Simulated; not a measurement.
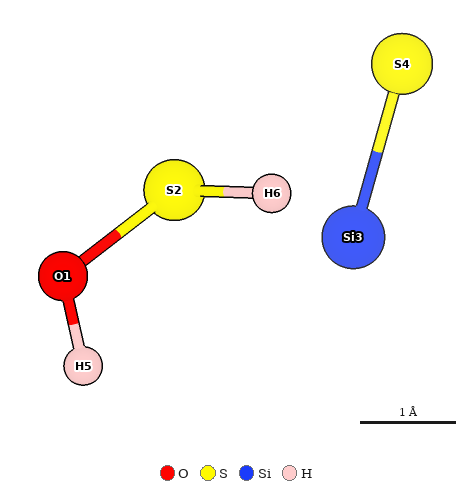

The starting structure (ball-and-stick view, seen at a tilt; atoms are numbered from 1 in the order of the input). Bond lengths as drawn: H–O 0.98 Å, H–S 1.37 Å, O–S 1.71 Å and S–Si 2.00 Å.

**Geometry relaxation, with input and output: SiH₂S₂O**

SiH₂S₂O, computed with RKS PBE0-D4/def2-TZVP.

Figures and captions count atoms from 1; the log counts them from 0 in places.

**Input file**
```yaml
crystal:
  periodic: [false, false, false]
  atoms:
    - {symbol: O, position_ang: [0.567580, 1.553936, -1.617169]}
    - {symbol: S, position_ang: [0.261501, -0.030479, -1.050838]}
    - {symbol: Si, position_ang: [-0.364510, -1.188144, 1.318272]}
    - {symbol: S, position_ang: [0.147828, -2.765702, 0.200554]}
    - {symbol: H, position_ang: [0.698385, 2.119147, -0.828531]}
    - {symbol: H, position_ang: [1.548901, -0.440446, -0.814959]}
basis:
  gaussian: {orbitals: def2-TZVP}
hamiltonian: {xc: pbe0, dispersion: d4}
relax: {f_tol: 0.005, max_steps: 200}
```

Launched with:
```bash
dft run in.yaml --threads 2 --pin off --events-out ev --progress --plain --max-ram 4352MiB
```

**Log**
```
Functional definition: PBE0
  name "PBE0"
  cite "Adamo & Barone, J. Chem. Phys. 110, 6158 (1999) doi:10.1063/1.478522"
  cite "Perdew, Burke & Ernzerhof, Phys. Rev. Lett. 77, 3865 (1996) doi:10.1103/PhysRevLett.77.3865"
  parent pbe
  parameter a = 0.25
  parameter kappa = 0.804
  parameter beta = 0.06672455060314922
  exchange = (1 - a)*pbe_x(kappa = kappa, mu = beta*pi^2/3) + a*exact_x
  correlation = pbe_c(beta = beta)
1049 factors; their error is unknown
mean field evaluation 1: about -31611.8821 eV, gradient 4.7e1 eV
mean field evaluation 2: about -31600.3846 eV, gradient 8.6e1 eV
mean field evaluation 4: about -31615.9770 eV, gradient 5.6e0 eV
mean field evaluation 8: about -31616.0661 eV, gradient 2.4e-1 eV
mean field evaluation 16: about -31616.1492 eV, gradient 1.9e-4 eV
mean field -31616.14918331 eV, -1161.8720522911 hartree, gradient 5.7e-5 eV, S^2 0.000000; 0 other end points of the search recorded, 0 dependent functions left out
the calculation of the forces begins
reference -31616.14920863 eV, -1161.8720532217 hartree; 28, 28 occupied and 126, 126 virtual orbitals, 1049 factors
relax step   1: F+E_penalty+E_count = -31616.30236704 eV  Δ(F+E_penalty+E_count) = +0.000e0 eV  max|allowed force component| = 9.967e-1 eV/Å  Δτ_max = 0.0000 Å  (29 SCF iters, accepted)
these checks for a lower state are left out or cut short: starts, cluster_reference, orbital_swaps, neighbouring_geometries, increment
1049 factors; their error is unknown
mean field -31616.18713256 eV, -1161.8734469004 hartree, gradient 1.5e-5 eV, S^2 0.000000; 0 other end points of the search recorded, 0 dependent functions left out
the calculation of the forces begins
reference -31616.18715753 eV, -1161.8734478178 hartree; 28, 28 occupied and 126, 126 virtual orbitals, 1049 factors
relax step   2: F+E_penalty+E_count = -31616.34273676 eV  Δ(F+E_penalty+E_count) = -4.037e-2 eV  max|allowed force component| = 5.745e-1 eV/Å  Δτ_max = 0.1103 Å  (32 SCF iters, accepted)
these checks for a lower state are left out or cut short: starts, cluster_reference, orbital_swaps, neighbouring_geometries, increment
1049 factors; their error is unknown
mean field evaluation 32: about -31616.2057 eV, gradient 1.2e-5 eV
mean field -31616.20569538 eV, -1161.8741290713 hartree, gradient 1.2e-5 eV, S^2 0.000000; 0 other end points of the search recorded, 0 dependent functions left out
the calculation of the forces begins
reference -31616.20572042 eV, -1161.8741299916 hartree; 28, 28 occupied and 126, 126 virtual orbitals, 1049 factors
relax step   3: F+E_penalty+E_count = -31616.36047704 eV  Δ(F+E_penalty+E_count) = -1.774e-2 eV  max|allowed force component| = 4.093e-1 eV/Å  Δτ_max = 0.0537 Å  (33 SCF iters, accepted)
these checks for a lower state are left out or cut short: starts, cluster_reference, orbital_swaps, neighbouring_geometries, increment
1049 factors; their error is unknown
mean field -31616.21072247 eV, -1161.8743138135 hartree, gradient 1.2e-5 eV, S^2 0.000000; 0 other end points of the search recorded, 0 dependent functions left out
the calculation of the forces begins
reference -31616.21074747 eV, -1161.8743147323 hartree; 28, 28 occupied and 126, 126 virtual orbitals, 1049 factors
relax step   4: F+E_penalty+E_count = -31616.36564455 eV  Δ(F+E_penalty+E_count) = -5.168e-3 eV  max|allowed force component| = 2.850e-1 eV/Å  Δτ_max = 0.0081 Å  (34 SCF iters, accepted)
these checks for a lower state are left out or cut short: starts, cluster_reference, orbital_swaps, neighbouring_geometries, increment
1049 factors; their error is unknown
mean field -31616.21566168 eV, -1161.8744953262 hartree, gradient 1.1e-5 eV, S^2 0.000000; 0 other end points of the search recorded, 0 dependent functions left out
the calculation of the forces begins
reference -31616.21568661 eV, -1161.8744962422 hartree; 28, 28 occupied and 126, 126 virtual orbitals, 1049 factors
relax step   5: F+E_penalty+E_count = -31616.37110311 eV  Δ(F+E_penalty+E_count) = -5.459e-3 eV  max|allowed force component| = 8.776e-2 eV/Å  Δτ_max = 0.0234 Å  (34 SCF iters, accepted)
these checks for a lower state are left out or cut short: starts, cluster_reference, orbital_swaps, neighbouring_geometries, increment
1049 factors; their error is unknown
mean field -31616.21655539 eV, -1161.8745281695 hartree, gradient 1.2e-5 eV, S^2 0.000000; 0 other end points of the search recorded, 0 dependent functions left out
the calculation of the forces begins
reference -31616.21658031 eV, -1161.8745290851 hartree; 28, 28 occupied and 126, 126 virtual orbitals, 1049 factors
relax step   6: F+E_penalty+E_count = -31616.37210574 eV  Δ(F+E_penalty+E_count) = -1.003e-3 eV  max|allowed force component| = 7.156e-2 eV/Å  Δτ_max = 0.0085 Å  (33 SCF iters, accepted)
these checks for a lower state are left out or cut short: starts, cluster_reference, orbital_swaps, neighbouring_geometries, increment
1049 factors; their error is unknown
mean field -31616.21747828 eV, -1161.8745620850 hartree, gradient 1.1e-5 eV, S^2 0.000000; 0 other end points of the search recorded, 0 dependent functions left out
the calculation of the forces begins
reference -31616.21750320 eV, -1161.8745630006 hartree; 28, 28 occupied and 126, 126 virtual orbitals, 1049 factors
relax step   7: F+E_penalty+E_count = -31616.37324440 eV  Δ(F+E_penalty+E_count) = -1.139e-3 eV  max|allowed force component| = 5.587e-2 eV/Å  Δτ_max = 0.0213 Å  (33 SCF iters, accepted)
these checks for a lower state are left out or cut short: starts, cluster_reference, orbital_swaps, neighbouring_geometries, increment
1049 factors; their error is unknown
mean field evaluation 64: about -31616.2178 eV, gradient 4.4e-5 eV
mean field -31616.21783104 eV, -1161.8745750487 hartree, gradient 1.2e-5 eV, S^2 0.000000; 0 other end points of the search recorded, 0 dependent functions left out
the calculation of the forces begins
reference -31616.21785595 eV, -1161.8745759640 hartree; 28, 28 occupied and 126, 126 virtual orbitals, 1049 factors
relax step   8: F+E_penalty+E_count = -31616.37360677 eV  Δ(F+E_penalty+E_count) = -3.624e-4 eV  max|allowed force component| = 3.172e-2 eV/Å  Δτ_max = 0.0145 Å  (32 SCF iters, accepted)
these checks for a lower state are left out or cut short: starts, cluster_reference, orbital_swaps, neighbouring_geometries, increment
1049 factors; their error is unknown
mean field -31616.21770150 eV, -1161.8745702883 hartree, gradient 1.2e-5 eV, S^2 0.000000; 0 other end points of the search recorded, 0 dependent functions left out
the calculation of the forces begins
reference -31616.21772639 eV, -1161.8745712029 hartree; 28, 28 occupied and 126, 126 virtual orbitals, 1049 factors
relax step   9: F+E_penalty+E_count = -31616.37374309 eV  Δ(F+E_penalty+E_count) = -1.363e-4 eV  max|allowed force component| = 3.286e-2 eV/Å  Δτ_max = 0.0173 Å  (33 SCF iters, accepted)
these checks for a lower state are left out or cut short: starts, cluster_reference, orbital_swaps, neighbouring_geometries, increment
1049 factors; their error is unknown
mean field -31616.21772992 eV, -1161.8745713326 hartree, gradient 1.2e-5 eV, S^2 0.000000; 0 other end points of the search recorded, 0 dependent functions left out
the calculation of the forces begins
reference -31616.21775480 eV, -1161.8745722470 hartree; 28, 28 occupied and 126, 126 virtual orbitals, 1049 factors
relax step  10: F+E_penalty+E_count = -31616.37382650 eV  Δ(F+E_penalty+E_count) = -8.341e-5 eV  max|allowed force component| = 2.802e-2 eV/Å  Δτ_max = 0.0097 Å  (34 SCF iters, accepted)
these checks for a lower state are left out or cut short: starts, cluster_reference, orbital_swaps, neighbouring_geometries, increment
1049 factors; their error is unknown
mean field -31616.21794422 eV, -1161.8745792080 hartree, gradient 1.2e-5 eV, S^2 0.000000; 0 other end points of the search recorded, 0 dependent functions left out
the calculation of the forces begins
reference -31616.21796911 eV, -1161.8745801226 hartree; 28, 28 occupied and 126, 126 virtual orbitals, 1049 factors
relax step  11: F+E_penalty+E_count = -31616.37387892 eV  Δ(F+E_penalty+E_count) = -5.242e-5 eV  max|allowed force component| = 1.121e-2 eV/Å  Δτ_max = 0.0070 Å  (35 SCF iters, accepted)
these checks for a lower state are left out or cut short: starts, cluster_reference, orbital_swaps, neighbouring_geometries, increment
1049 factors; their error is unknown
mean field -31616.21787963 eV, -1161.8745768344 hartree, gradient 1.2e-5 eV, S^2 0.000000; 0 other end points of the search recorded, 0 dependent functions left out
the calculation of the forces begins
reference -31616.21790451 eV, -1161.8745777487 hartree; 28, 28 occupied and 126, 126 virtual orbitals, 1049 factors
relax step  12: F+E_penalty+E_count = -31616.37390960 eV  Δ(F+E_penalty+E_count) = -3.069e-5 eV  max|allowed force component| = 2.927e-3 eV/Å  Δτ_max = 0.0036 Å  (35 SCF iters, accepted)
1049 factors; their error is unknown
mean field evaluation 96: about -31616.1368 eV, gradient 2.3e-1 eV
```

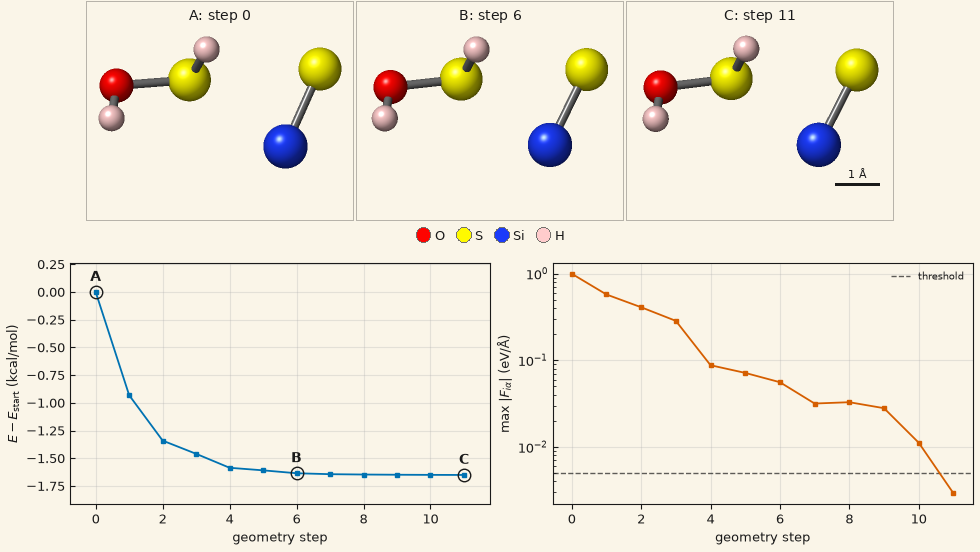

Frames of the relaxation (ball-and-stick view, seen on its broad side) above the curves, on which the letters mark them (the first geometry is step 0 here and step 1 in the log).

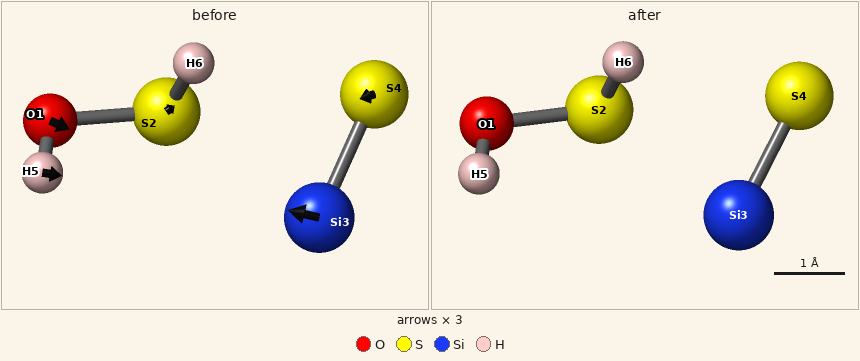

Before (left) and after (right) the relaxation, at one scale (ball-and-stick view, seen on its broad side). The black arrows give the displacements, magnified 3 times. Over 11 geometry steps the energy falls by 1.65 kcal/mol. Largest force component: 1 eV/Å at the start, 0.0029 eV/Å at the end. The largest move after the best rigid fit is that of Si3, 0.16 Å. Largest moves by element: Si 0.16 Å, O 0.10 Å, H 0.10 Å, S 0.08 Å. Among the contacts that change: O1–S2 1.710 → 1.665 Å, S2–H6 1.372 → 1.344 Å, Si3–S4 2.000 → 1.976 Å, O1–H5 0.979 → 0.964 Å. Among the angles that change: S2–O1–H5 107.0° → 109.3°. (Atoms are counted from 1 in the order of the input.)

```
mean field -31616.21787963 eV, -1161.8745768344 hartree, gradient 5.1e-5 eV, S^2 0.000000; 1 other end points of the search recorded, 0 dependent functions left out
the calculation of the forces begins
reference -31616.21790451 eV, -1161.8745777487 hartree; 28, 28 occupied and 126, 126 virtual orbitals, 1049 factors
Total energy: -31616.37393448 eV, -1161.8803117443 hartree
Atom 0 at     0.534430     1.490199    -1.541884 Å, force     0.001185     0.001245    -0.000130 eV/Å
Atom 1 at     0.271588    -0.078913    -1.052612 Å, force    -0.002927    -0.002383     0.000498 eV/Å
Atom 2 at    -0.340355    -1.074495     1.214516 Å, force     0.000058    -0.000274    -0.000642 eV/Å
Atom 3 at     0.160905    -2.689510     0.191881 Å, force     0.000229     0.000673     0.000340 eV/Å
Atom 4 at     0.686034     2.044780    -0.768204 Å, force    -0.000013     0.000842     0.000101 eV/Å
Atom 5 at     1.547084    -0.443749    -0.836369 Å, force     0.001468    -0.000102    -0.000167 eV/Å
Dipole moment:     0.177597     0.631645     0.223553 e Å
```

**Trajectory as extended XYZ (Å, eV, eV/Å), 12 frames, from step=1 to step=12**
```
6
Properties=species:S:1:pos:R:3:forces:R:3 step=1 energy=-31616.30237
O     0.5676    1.5539   -1.6172   -0.0195  -0.5376   0.9967
S     0.2615   -0.0305   -1.0508    0.6556   0.5194  -0.0970
Si   -0.3645   -1.1881    1.3183    0.2639  -0.6402  -0.6325
S     0.1478   -2.7657    0.2006   -0.2288   0.7860   0.4843
H     0.6984    2.1191   -0.8285   -0.0958  -0.3960  -0.6049
H     1.5489   -0.4404   -0.8150   -0.5755   0.2685  -0.1466
6
Properties=species:S:1:pos:R:3:forces:R:3 step=2 energy=-31616.34274
O     0.5688    1.5116   -1.5702   -0.0663  -0.4390   0.3239
S     0.2694   -0.0807   -1.0722    0.3136   0.5745   0.1189
Si   -0.3507   -1.1189    1.2763   -0.0474   0.4122   0.0146
S     0.1587   -2.6574    0.1827    0.0914  -0.5461  -0.1850
H     0.6633    2.0510   -0.7711   -0.0142  -0.1246  -0.2341
H     1.5501   -0.4572   -0.8381   -0.2771   0.1231  -0.0382
6
Properties=species:S:1:pos:R:3:forces:R:3 step=3 energy=-31616.36048
O     0.5625    1.5050   -1.5850   -0.0936  -0.3350   0.4093
S     0.2581   -0.0589   -1.0245    0.2050   0.3316  -0.2257
Si   -0.3445   -1.1424    1.2644   -0.0788   0.2878   0.1812
S     0.1569   -2.6919    0.1752    0.0756  -0.2710  -0.1727
H     0.6917    2.0695   -0.8103   -0.0070  -0.0335  -0.1805
H     1.5349   -0.4330   -0.8124   -0.1013   0.0201  -0.0116
6
Properties=species:S:1:pos:R:3:forces:R:3 step=4 energy=-31616.36565
O     0.5570    1.5014   -1.5802   -0.0760  -0.2839   0.2850
S     0.2609   -0.0605   -1.0274    0.0984   0.2571  -0.1766
Si   -0.3447   -1.1356    1.2629   -0.0335   0.1640   0.0735
S     0.1567   -2.6925    0.1733    0.0380  -0.1465  -0.0803
H     0.6940    2.0647   -0.8083    0.0008   0.0175  -0.1028
H     1.5358   -0.4292   -0.8130   -0.0276  -0.0081   0.0011
6
Properties=species:S:1:pos:R:3:forces:R:3 step=5 energy=-31616.37110
O     0.5489    1.4911   -1.5661   -0.0361  -0.0789   0.0162
S     0.2641   -0.0647   -1.0363   -0.0526   0.0240  -0.0362
Si   -0.3412   -1.1147    1.2530    0.0252  -0.0140  -0.0776
S     0.1594   -2.6879    0.1689   -0.0187   0.0146   0.0528
H     0.6938    2.0548   -0.7998    0.0174   0.0878   0.0358
H     1.5347   -0.4302   -0.8124    0.0648  -0.0335   0.0090
6
Properties=species:S:1:pos:R:3:forces:R:3 step=6 energy=-31616.37211
O     0.5426    1.4892   -1.5607   -0.0127  -0.0109  -0.0103
S     0.2673   -0.0672   -1.0376   -0.0503  -0.0231  -0.0049
Si   -0.3414   -1.1088    1.2473    0.0241  -0.0129  -0.0716
S     0.1573   -2.6884    0.1713   -0.0133   0.0113   0.0480
H     0.6938    2.0549   -0.7967    0.0113   0.0587   0.0323
H     1.5401   -0.4315   -0.8163    0.0408  -0.0231   0.0064
6
Properties=species:S:1:pos:R:3:forces:R:3 step=7 energy=-31616.37324
O     0.5373    1.4887   -1.5509    0.0120   0.0559  -0.0286
S     0.2683   -0.0715   -1.0445    0.0011  -0.0523   0.0372
Si   -0.3376   -1.0949    1.2315    0.0049  -0.0015  -0.0301
S     0.1583   -2.6910    0.1785   -0.0053   0.0022   0.0211
H     0.6917    2.0571   -0.7881   -0.0035  -0.0159   0.0155
H     1.5418   -0.4400   -0.8192   -0.0092   0.0116  -0.0151
6
Properties=species:S:1:pos:R:3:forces:R:3 step=8 energy=-31616.37361
O     0.5332    1.4899   -1.5461    0.0119   0.0317  -0.0158
S     0.2729   -0.0752   -1.0463   -0.0061  -0.0101   0.0171
Si   -0.3411   -1.0884    1.2248    0.0026   0.0134  -0.0084
S     0.1557   -2.6937    0.1871    0.0065  -0.0071  -0.0001
H     0.6895    2.0551   -0.7808   -0.0056  -0.0294   0.0067
H     1.5494   -0.4394   -0.8315   -0.0093   0.0014   0.0005
6
Properties=species:S:1:pos:R:3:forces:R:3 step=9 energy=-31616.37374
O     0.5374    1.4894   -1.5416   -0.0033   0.0086   0.0095
S     0.2708   -0.0773   -1.0468   -0.0190  -0.0109  -0.0329
Si   -0.3432   -1.0750    1.2141    0.0011  -0.0065   0.0128
S     0.1651   -2.6877    0.1906   -0.0049   0.0064   0.0034
H     0.6847    2.0481   -0.7700    0.0059  -0.0031  -0.0006
H     1.5448   -0.4492   -0.8389    0.0203   0.0056   0.0077
6
Properties=species:S:1:pos:R:3:forces:R:3 step=10 energy=-31616.37383
O     0.5366    1.4904   -1.5402   -0.0029  -0.0085  -0.0066
S     0.2712   -0.0806   -1.0560   -0.0019   0.0280   0.0186
Si   -0.3410   -1.0719    1.2137   -0.0006   0.0158  -0.0046
S     0.1631   -2.6867    0.1932    0.0016  -0.0259  -0.0064
H     0.6838    2.0439   -0.7646   -0.0008  -0.0113  -0.0026
H     1.5460   -0.4468   -0.8388    0.0046   0.0019   0.0015
6
Properties=species:S:1:pos:R:3:forces:R:3 step=11 energy=-31616.37388
O     0.5351    1.4911   -1.5431   -0.0028  -0.0039   0.0024
S     0.2710   -0.0778   -1.0531    0.0070   0.0037  -0.0012
Si   -0.3396   -1.0772    1.2154   -0.0017  -0.0027   0.0020
S     0.1597   -2.6928    0.1930    0.0007   0.0112  -0.0018
H     0.6869    2.0465   -0.7699   -0.0021  -0.0030   0.0004
H     1.5466   -0.4416   -0.8350   -0.0011  -0.0053  -0.0017
6
Properties=species:S:1:pos:R:3:forces:R:3 step=12 energy=-31616.37391
O     0.5344    1.4902   -1.5419    0.0012   0.0012  -0.0001
S     0.2716   -0.0789   -1.0526   -0.0029  -0.0024   0.0005
Si   -0.3404   -1.0745    1.2145    0.0001  -0.0003  -0.0006
S     0.1609   -2.6895    0.1919    0.0002   0.0007   0.0003
H     0.6860    2.0448   -0.7682    0.0000   0.0008   0.0001
H     1.5471   -0.4437   -0.8364    0.0015  -0.0001  -0.0002
```

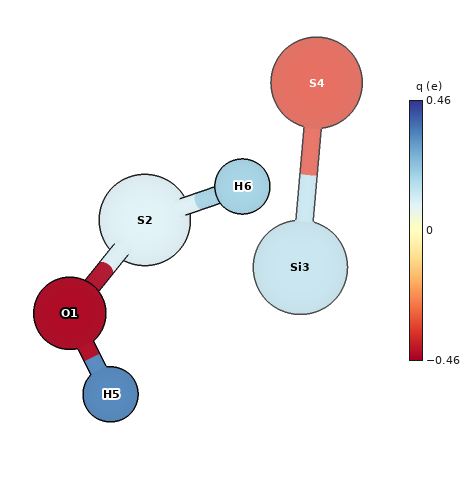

Mulliken charges, as the colour of each atom (ball-and-stick view, seen at a tilt; atoms are numbered from 1 in the order of the input). By element: O −0.44, S −0.34 to +0.09, Si +0.16 and H +0.19 to +0.33 e.

**Summary**

```tsv
quantity	value
outcome	converged
total energy	−31616.3739 eV
mean-field energy	−31616.2179 eV
dispersion energy	−0.1560 eV
SCF solution under orbital rotations	stable
largest force (length of the vector) at the end	0.004 eV/Å
dipole moment	3.33 D
hardware	2 threads of Arm Neoverse V1, 23 GiB of memory available, shared host
wall time	43 s (CPU time 82 s)
peak memory	0.35 GiB
```
